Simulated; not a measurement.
**Cost against accuracy in the optics of LiBr**

How far do the settings move the optical read-outs of LiBr?

Program: an electronic-structure code. Level of theory: DFT, PBE, plane-wave PAW, default files, scalar-relativistic, independent-particle optical response without local fields. Results are calculated unless marked as measured.

In doubt: masses and optical values from hybrid runs of this build are listed as unsure, which bears on optical spectra.

## 1. The structure

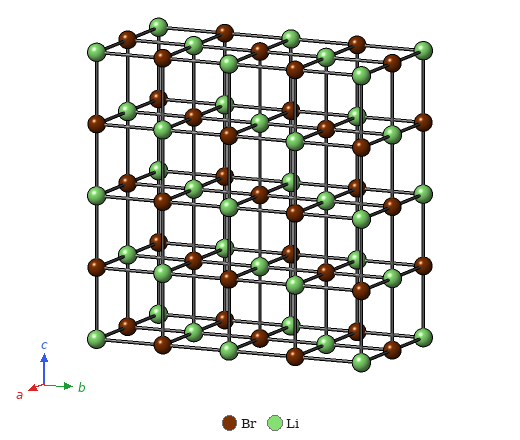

The cell as given, from a free direction (bromine brown, lithium green). 1×2×2 cells are drawn. This picture shows the conventional cell, with its axes. Some periodic images of atoms are drawn too.

## 2. Spectrum

The spectrum is a sum over vertical transitions between filled and empty bands at the fixed density, so many empty bands are needed.

Contents of input.yaml:

```yaml
crystal:
  lattice:
    - [0.0, 2.75065, 2.75065]
    - [2.75065, 0.0, 2.75065]
    - [2.75065, 2.75065, 0.0]
  atoms:
    - { symbol: Br, position: [0.5, 0.5, 0.5] }
    - { symbol: Li, position: [0.0, 0.0, 0.0] }
kpoints:
  mp_grid: { grid: [7, 7, 7] }
scf:
  occupations: { method: fixed }
hamiltonian:
  xc: pbe
  pseudopotentials: { kind: paw }
output:
  optics:
    e_range: [0, 20]
    de: 0.05
    sigma: 0.1
    nscf_kmesh: { grid: [8, 8, 8] }
    bands: { spectra_wanted_up_to: 20 }
```

Command:

```bash
$ dft run input.yaml --threads 4 --pin off --max-ram 8192MiB --backend cpu --events-out ev --progress --plain --runs-dir out
```

Numbers of over 12 decimals in the logs are rounded to 6 here.

The log of the run:

```text
[...]
Crystal: 2 atoms, lattice volume = 41.623 Å³
Basis set: ecut = 420 eV, 869 PW (Γ)
Bands: 9, of which v1, the nominal top of the filled ones, is band 5 counted from 1 (4 counted from 0)
[...]
Space group: Fm-3m (ITA 225), of the structure as read, at distance tolerance 3.5e-5 Å
k-points: 20 of 343
[...]
preconditioner: auto → none  [insulator: Δε(μ)=4.935 eV  Ē_g=12.921 eV  n_scr=8 (ndim 8)  ℏωp=16.3 eV  f_vac=0.000  ε∞_Penn≈2.6]
[...]
SCF 1 converged in 6 iterations: F = -2990.959305 eV  dr2 = 8.88e-13
[...]
SCF converged after 6 iterations
Free energy (F): -2990.959305 eV
[...]
Fermi energy:    2.039761 eV
[...]
(head of the table of spectra)
# eps_inf(xx yy zz) = 3.734508 3.734508 3.734508
# eps_inf_bands = all
# eps_inf_summed_bands(xx yy zz) = 3.724508 3.724508 3.724508
# eps_inf_completed(xx yy zz) = 3.734508 3.734508 3.734508
# k_sum = mesh_cells
# eps2_relative_error = 0.0014
# eps_inf_relative_error = 0.0038
# f_sum_n_eff(xx yy zz) = 8.360137 8.360137 8.360137 of n_electrons = 10.000000
# f_sum_n_eff_momentum_only(xx yy zz) = 8.070379 8.070379 8.070379
# n_bands = 23
# n_bands_set_by = photon_energy
# valid_up_to_ev = 27.842809
# evaluated_top_ev = 78.200000
# all_electron_strengths = true
# band_completion = completed
# lanczos_steps = 6
# wanted_up_to_ev = 20.000000
# change_inside_cells = 0.0002 (estimated)
```

The job ended after 2.9 s (4 threads of Intel Xeon Platinum 8259CL at 2.50GHz (Skylake/Cascade Lake), shared host; peak memory 0.76 GiB).

Read-outs, printed or worked out from the files:

```
electronic dielectric constant ε∞, mean over x, y and z (by symmetry where fewer were run) : 3.735
absorption onset, first axis (α over 10⁴ cm⁻¹, or the direct gap if that lies higher)      : 4.938 eV
main peak of Im epsilon, first axis                                                        : 7.569 eV
least direct gap on the mesh                                                               : 4.938 eV
bands summed                                                                               : 23
spectra valid up to                                                                        : 27.84 eV
program's estimate of the k-sum error in Im epsilon                                        : 0.14 %
electrons in the f-sum                                                                     : 8.360
```

The Im ε, any direction has structure finer than the step of the table below, so its rows give means over 1 eV, whole bins alone (the curve runs from 0 to 20 eV). Peaks (eV: height): 7.5: 10.8, 8.5: 8.54.

Im ε, any direction against photon energy; means over each step:

```
photon energy (eV)  Im ε, any direction
                 4                    0
                 5                0.278
                 6                 3.03
                 7                 5.43
                 8                 6.36
                 9                 7.70
                10                 4.88
                11                 3.07
                12                 1.64
                13                0.817
                14                0.704
                15                0.667
                16                0.662
                17                0.623
                18                0.608
                19                0.642
```

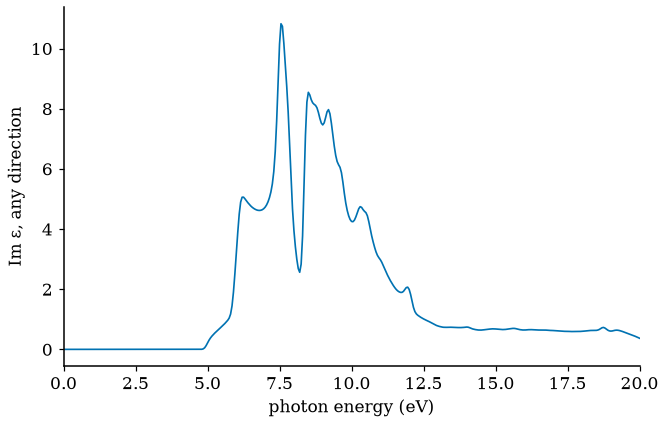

Im ε, any direction, plotted against photon energy.

## 3. Base functional on a coarse mesh, 7×7×7

A hybrid is affordable only on a coarse mesh and without interpolation, so the base functional is run as a yardstick in that way too.

input.yaml, the sections that differ from step 2:

```yaml
kpoints:
  mp_grid: { grid: [5, 5, 5] }
scf:
  occupations: { method: fixed }
  n_extra_bands: 12
output:
  optics:
    e_range: [0, 12]
    de: 0.05
    sigma: 0.2
    nscf_kmesh: { grid: [7, 7, 7] }
    kdotp_interpolation: "off"
    bands: scf
# crystal, hamiltonian: as in step 2
```

The log of the run:

```text
[...]
Crystal: 2 atoms, lattice volume = 41.623 Å³
Basis set: ecut = 420 eV, 869 PW (Γ)
Bands: 17, of which v1, the nominal top of the filled ones, is band 5 counted from 1 (4 counted from 0)
[...]
k-points: 10 of 125
[...]
SCF 1 converged in 10 iterations: F = -2990.957612 eV  dr2 = 4.42e-12
[...]
SCF converged after 10 iterations
Free energy (F): -2990.957612 eV
[...]
Fermi energy:    2.041504 eV
[...]
(head of the table of spectra)
# eps_inf(xx yy zz) = 3.715774 3.715774 3.715774
# eps_inf_bands = summed_by_request
# eps_inf_summed_bands(xx yy zz) = 3.715774 3.715774 3.715774
# k_sum = mesh_points (output.optics.kdotp_interpolation: off)
# eps_inf_relative_error = 0.0138
# f_sum_n_eff(xx yy zz) = 7.867864 7.867864 7.867864 of n_electrons = 10.000000
# f_sum_n_eff_momentum_only(xx yy zz) = 7.636290 7.636290 7.636290
# n_bands = 17
# valid_up_to_ev = 21.728954
# evaluated_top_ev = 74.800000
# all_electron_strengths = true
```

Elapsed: 1.2 s, on 4 threads; peak memory 0.5 GiB; 3 s of CPU time.

This step gave:

* electronic dielectric constant ε∞, mean over x, y and z (by symmetry where fewer were run): 3.716
* least direct gap on the mesh: 4.937 eV
* bands summed: 17
* spectra valid up to: 21.73 eV
* electrons in the f-sum: 7.868

The sum runs over mesh points 0.28 Å⁻¹ apart with no interpolation, so peaks are partly noise of the mesh and static values carry its error.

The runs together. The Im ε by photon energy; read off at these points:

```
photon energy (eV)  base run  base functional on a coarse mesh, 7×7×7
               4.0         0                                        0
               6.0      3.21                                     3.50
               7.4      7.59                                     7.47
               7.6      10.7                                     6.01
               8.0      3.95                                     6.66
               8.5      8.54                                     8.65
              10.0      4.25                                     2.40
              12.0      1.99                                     1.97
              14.0     0.742                                        -
              16.0     0.643                                        -
              18.0     0.600                                        -
              20.0     0.371                                        -
```

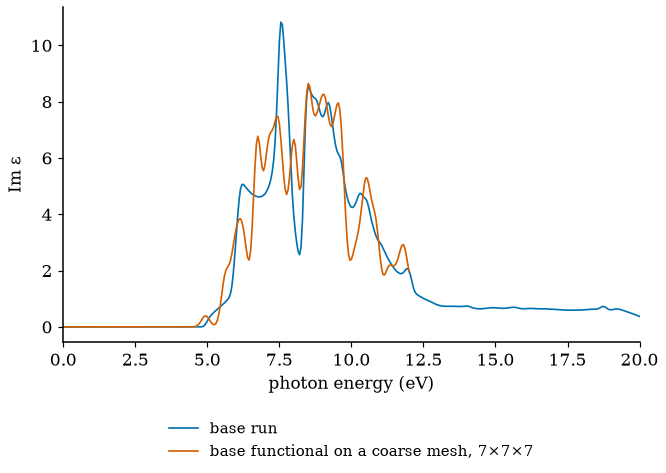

Im ε, plotted against photon energy.

ε∞ goes from 3.73 to 3.72 and the least direct gap stays at 4.94 eV, in 41 % of the base run's time. The lines are 0.2 eV wide here and 0.1 eV there, which moves peaks by itself. This run lacks the estimate for the higher bands; the summed bands alone gave 3.72 in the other.

## 4. Hybrid HSE06

A hybrid functional mixes in exact exchange, which opens the gap towards quasiparticle values at a higher cost.

This step: DFT, HSE06, plane-wave PAW, default files, scalar-relativistic, independent-particle optical response without local fields.

input.yaml: that of step 3 with these lines changed.

```diff
@@ -14,3 +14,3 @@
 hamiltonian:
-  xc: pbe
+  xc: hse06
   pseudopotentials: { kind: paw }
@@ -22,3 +22,2 @@
     nscf_kmesh: { grid: [7, 7, 7] }
-    kdotp_interpolation: "off"
     bands: scf
```

The log of the run:

```text
[...]
Crystal: 2 atoms, lattice volume = 41.623 Å³
Basis set: ecut = 420 eV, 869 PW (Γ)
Bands: 17, of which v1, the nominal top of the filled ones, is band 5 counted from 1 (4 counted from 0)
[...]
k-points: 10 of 125
[...]
SCF 3 converged in 6 iterations: F = -2993.044519 eV  dr2 = 3.28e-12
[...]
SCF 4 converged in 2 iterations: F = -2993.044519 eV  dr2 = 5.13e-12
[...]
Free energy (F): -2993.044519 eV
[...]
Fermi energy:    1.219738 eV
[...]
(head of the table of spectra)
# eps_inf(xx yy zz) = 3.234101 3.234101 3.234101
# eps_inf_bands = summed_by_request
# eps_inf_summed_bands(xx yy zz) = 3.234101 3.234101 3.234101
# k_sum = mesh_points (a hybrid's exchange is known at the k-points alone)
# f_sum_n_eff(xx yy zz) = 8.718061 8.718061 8.718061 of n_electrons = 10.000000
# f_sum_n_eff_momentum_only(xx yy zz) = 6.769817 6.769817 6.769817
# n_bands = 17
# valid_up_to_ev = 13.376939
# evaluated_top_ev = 79.600000
# all_electron_strengths = true
```

Wall time 99 s (4 threads); peak memory 0.95 GiB; 6.2 min of CPU time.

This step gave:

```
electronic dielectric constant ε∞, mean over x, y and z (by symmetry where fewer were run) : 3.234
least direct gap on the mesh                                                               : 6.157 eV
spectra valid up to                                                                        : 13.38 eV
electrons in the f-sum                                                                     : 8.718
```

The sum runs over mesh points 0.28 Å⁻¹ apart with no interpolation, so peaks are partly noise of the mesh and static values carry its error.

The Im ε has structure finer than the step of the table below, so its rows give means over 0.5 eV, whole bins alone (the curve runs from 0 to 12 eV). Peaks (eV: height): yardstick 6.15: 3.84, 6.75: 6.77, 7.45: 7.47, 8.00: 6.66, 8.50: 8.65, 10.50: 5.29, 11.80: 2.93; hybrid HSE06 8.00: 6.01, 8.70: 6.93, 9.35: 6.41, 9.85: 8.41, 10.30: 8.11, 10.85: 7.71.

The runs together. Table of Im ε by photon energy; means over each step:

```
photon energy (eV)  yardstick  hybrid HSE06
               4.0          0             0
               4.5     0.0266             0
               5.0      0.253             0
               5.5       1.15        4.9e-4
               6.0       3.25         0.167
               6.5       3.87         0.275
               7.0       6.29          2.09
               7.5       6.53          2.71
               8.0       5.65          4.82
               8.5       7.51          6.23
               9.0       7.87          5.00
               9.5       7.23          5.68
              10.0       3.02          7.58
              10.5       4.66          7.03
              11.0       2.77          5.75
              11.5       2.33          2.89
```

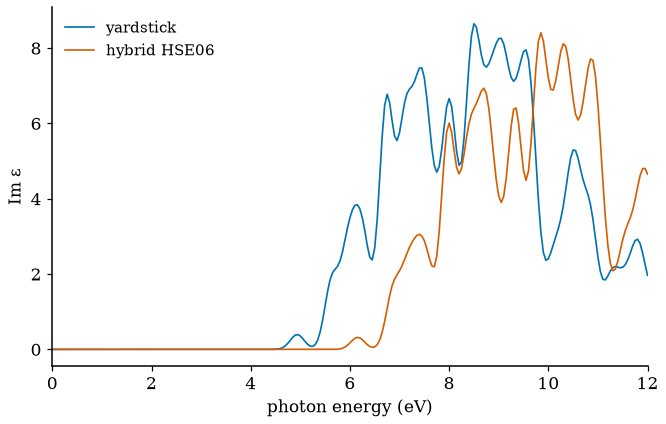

Im ε, plotted against photon energy.

Against “base functional on a coarse mesh, 7×7×7”: ε∞ goes from 3.72 to 3.23 and the least direct gap goes from 4.94 to 6.16 eV, at 84 times that run's time.

## 5. Functional LDA

Another local or semilocal functional on the same cell shows how much of the result is the choice of functional.

This step: DFT, LDA, plane-wave PAW, default files, scalar-relativistic, independent-particle optical response without local fields.

Contents of input.yaml:

```yaml
crystal:
  lattice:
    - [0.0, 2.75065, 2.75065]
    - [2.75065, 0.0, 2.75065]
    - [2.75065, 2.75065, 0.0]
  atoms:
    - { symbol: Br, position: [0.5, 0.5, 0.5] }
    - { symbol: Li, position: [0.0, 0.0, 0.0] }
kpoints:
  mp_grid: { grid: [7, 7, 7] }
scf:
  occupations: { method: fixed }
hamiltonian:
  xc: lda
  pseudopotentials: { kind: paw }
output:
  optics:
    e_range: [0, 20]
    de: 0.05
    sigma: 0.1
    nscf_kmesh: { grid: [8, 8, 8] }
    bands: { spectra_wanted_up_to: 20 }
```

The log of the run:

```text
[...]
Crystal: 2 atoms, lattice volume = 41.623 Å³
Basis set: ecut = 420 eV, 869 PW (Γ)
Bands: 9, of which v1, the nominal top of the filled ones, is band 5 counted from 1 (4 counted from 0)
[...]
k-points: 20 of 343
[...]
SCF 1 converged in 7 iterations: F = -2898.636276 eV  dr2 = 4.28e-13
[...]
SCF converged after 7 iterations
Free energy (F): -2898.636276 eV
[...]
Fermi energy:    1.789310 eV
[...]
(head of the table of spectra)
# eps_inf(xx yy zz) = 3.885330 3.885330 3.885330
# eps_inf_bands = all
# eps_inf_summed_bands(xx yy zz) = 3.875010 3.875010 3.875010
# eps_inf_completed(xx yy zz) = 3.885330 3.885330 3.885330
# k_sum = mesh_cells
# eps2_relative_error = 0.0014
# eps_inf_relative_error = 0.0038
# f_sum_n_eff(xx yy zz) = 8.355864 8.355864 8.355864 of n_electrons = 10.000000
# f_sum_n_eff_momentum_only(xx yy zz) = 8.064638 8.064638 8.064638
# n_bands = 23
# n_bands_set_by = photon_energy
# valid_up_to_ev = 27.682780
# evaluated_top_ev = 77.000000
# all_electron_strengths = true
# band_completion = completed
# lanczos_steps = 6
# wanted_up_to_ev = 20.000000
# change_inside_cells = 0.0002 (estimated)
```

Wall time 2.8 s (4 threads); peak memory 0.76 GiB; 9 s of CPU time.

This step gave:

- electronic dielectric constant ε∞, mean over x, y and z (by symmetry where fewer were run): 3.885
- absorption onset, first axis (α over 10⁴ cm⁻¹, or the direct gap if that lies higher): 4.643 eV
- main peak of Im epsilon, first axis: 7.409 eV
- least direct gap on the mesh: 4.643 eV
- bands summed: 23
- spectra valid up to: 27.68 eV
- electrons in the f-sum: 8.356

The Im ε has structure finer than the step of the table below, so its rows give means over 2 eV, whole bins alone (the curve runs from 0 to 20 eV). Peaks (eV: height): base run 7.5: 10.8, 8.5: 8.54; functional LDA 7.4: 10.7, 8.3: 8.68.

The runs together. Table of Im ε by photon energy; means over each step:

```
photon energy (eV)  base run  functional LDA
                 2         0               0
                 4   0.00763          0.0738
                 6      2.81            3.58
                 8      6.74            6.99
                10      5.19            4.79
                12      1.67            1.48
                14     0.704           0.687
                16     0.657           0.633
                18     0.623           0.607
```

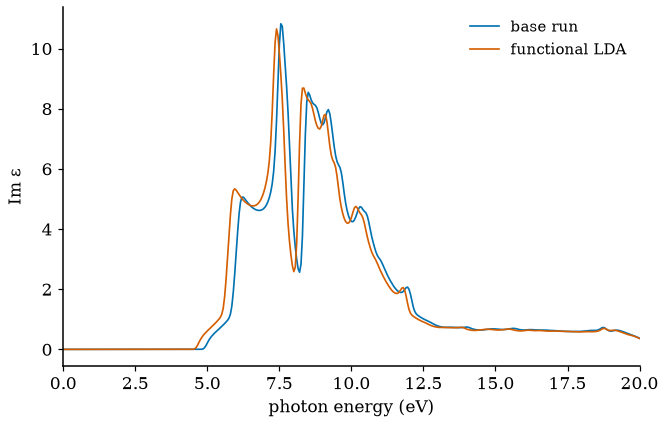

Im ε against photon energy.

ε∞ goes from 3.73 to 3.89, the least direct gap goes from 4.94 to 4.64 eV, the onset goes from 4.94 to 4.64 eV and the main peak goes from 7.57 to 7.41 eV, at about the same cost.

(Part 1 of 2 ends here.)

[Logs are printed without paths, hosts, clocks, repeated set-up lines and the standing remarks that a program may print on its own settings, such as how far it seeks lower states.]

[Hosts, paths, dates, database ids (printed as entryN), source tags and the programs' standing remarks are cut or masked in the printed files.]
